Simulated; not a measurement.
# Ge2H3 (doublet): inputs that go wrong at distance Ge1–H3 = 1.416 Å

2 inputs are run for Ge2H3 (doublet) as typed; the log has to tell whether the result can be used and what must change.

Method: the settings change from run to run; program: unnamed code, Gaussian basis.

## (1) The geometry

The geometry derives from a PBE0/def2-TZVP stationary point (not a proven minimum). One bond is set to the value named and the two fragments are kept rigid. No spin-orbit coupling is included. The filled d shell of Ge counts as core when cores are frozen.

5 atoms, charge 0, spin multiplicity 2.

Atoms are counted from 1 here; the program's logs count them from 0.

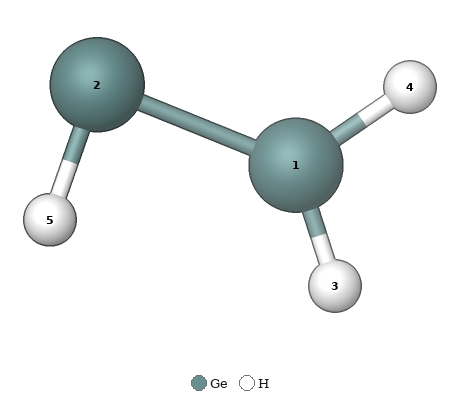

The geometry (germanium teal, hydrogen white); atoms are numbered from 1 in the order of the file.

Geometry (Å):

```xyz
5
Ge2H3
Ge    0.00000    0.01388    1.18180
Ge    0.00000   -0.03364   -1.22280
H     0.00000    1.11706    2.06953
H     0.00000   -1.25454    2.06918
H     0.00000    1.56122   -1.18390
```

## (2) Input 1

Contents of in.yaml:

```yaml
crystal:
  periodic: [false, false, false]
  atoms:
    - {symbol: Ge, position_ang: [0.000000, 0.013884, 1.181800]}
    - {symbol: Ge, position_ang: [0.000000, -0.033639, -1.222801]}
    - {symbol: H, position_ang: [0.000000, 1.117057, 2.069530]}
    - {symbol: H, position_ang: [0.000000, -1.254542, 2.069176]}
    - {symbol: H, position_ang: [0.000000, 1.561223, -1.183900]}
basis:
  gaussian: {orbitals: cc-pVDZ}
correlation: {active_space: {window: {electrons: 3, orbitals: 3}}}
magnetization: {spin_polarized: true, initial_magnetization: 1}
```

Run with:

```
$ dft run in.yaml --threads 1 --pin off --events-out ev --progress --plain --max-ram 2393MiB
```

Output:

```text
Error: invalid value for `correlation.active_space`: it starts from restricted Hartree–Fock orbitals; set hamiltonian.xc: hf without magnetization.spin_polarized
```

Run time: 0.03 s. Hardware: 1 thread of AMD EPYC 9R14, shared host.

Diagnosis: The run was refused. An active space is asked on unrestricted orbitals. To mend it, drop spin_polarized: true.

## (3) Input 2

Contents of in.yaml:

```yaml
crystal:
  periodic: [false, false, false]
  atoms:
    - {symbol: Ge, position_ang: [0.000000, 0.013884, 1.181800]}
    - {symbol: Ge, position_ang: [0.000000, -0.033639, -1.222801]}
    - {symbol: H, position_ang: [0.000000, 1.117057, 2.069530]}
    - {symbol: H, position_ang: [0.000000, -1.254542, 2.069176]}
    - {symbol: H, position_ang: [0.000000, 1.561223, -1.183900]}
basis:
  gaussian: {orbitals: cc-pVDZ}
magnetization: {spin_polarized: false, initial_magnetization: 1}
correlation: {active_space: {ras: {orbitals: [5, 1, 35], electrons: 8, max_holes: 2, max_particles: 2}, fixed_orbitals: true}}
output: {forces: true}
```

Same command.

Output:

```text
Functional definition: HF
  name "HF"
  cite "Fock, Z. Phys. 61, 126 (1930) doi:10.1007/BF01340294"
  parent pbe
  exchange = exact_x
  correlation = 0
785 factors; integrals over basis functions are off by at most 1.2e-3 eV
mean field evaluation 1: about -112990.6452 eV, gradient 9.5e0 eV
mean field evaluation 2: about -112990.6493 eV, gradient 9.5e0 eV
mean field evaluation 4: about -112991.2510 eV, gradient 1.0e0 eV
mean field evaluation 8: about -112991.2672 eV, gradient 7.1e-3 eV
mean field evaluation 16: about -112989.6059 eV, gradient 1.0e-2 eV
mean field evaluation 32: about -112991.2672 eV, gradient 7.1e-6 eV
mean field -112991.26716808 eV, -4152.3524801953 hartree, gradient 7.1e-6 eV, S^2 0.750000; 3 other end points of the search recorded, 0 dependent functions left out
reference -112991.26716808 eV, -4152.3524801953 hartree; 34, 33 occupied and 35, 36 virtual orbitals, 785 factors
Error: 8 electrons in 41 orbitals form no window around the highest filled level of the reference
```

Run time: 3 s. Hardware: 1 thread of AMD EPYC 9R14, shared host.

What is wrong: The run stopped with an error. The electron count of the restricted space is wrong. Cure: count the correlated electrons again.

## (4) How the runs ended

| input | level | ended | cause | time |
| --- | --- | --- | --- | --- |
| 1 | CASSCF(3,3)/cc-pVDZ | refused | an active space is asked on unrestricted orbitals | 0.03 s |
| 2 | CISD/cc-pVDZ | stopped by an error | the electron count of the restricted space is wrong | 3 s |

1 refused, 1 stopped by an error.
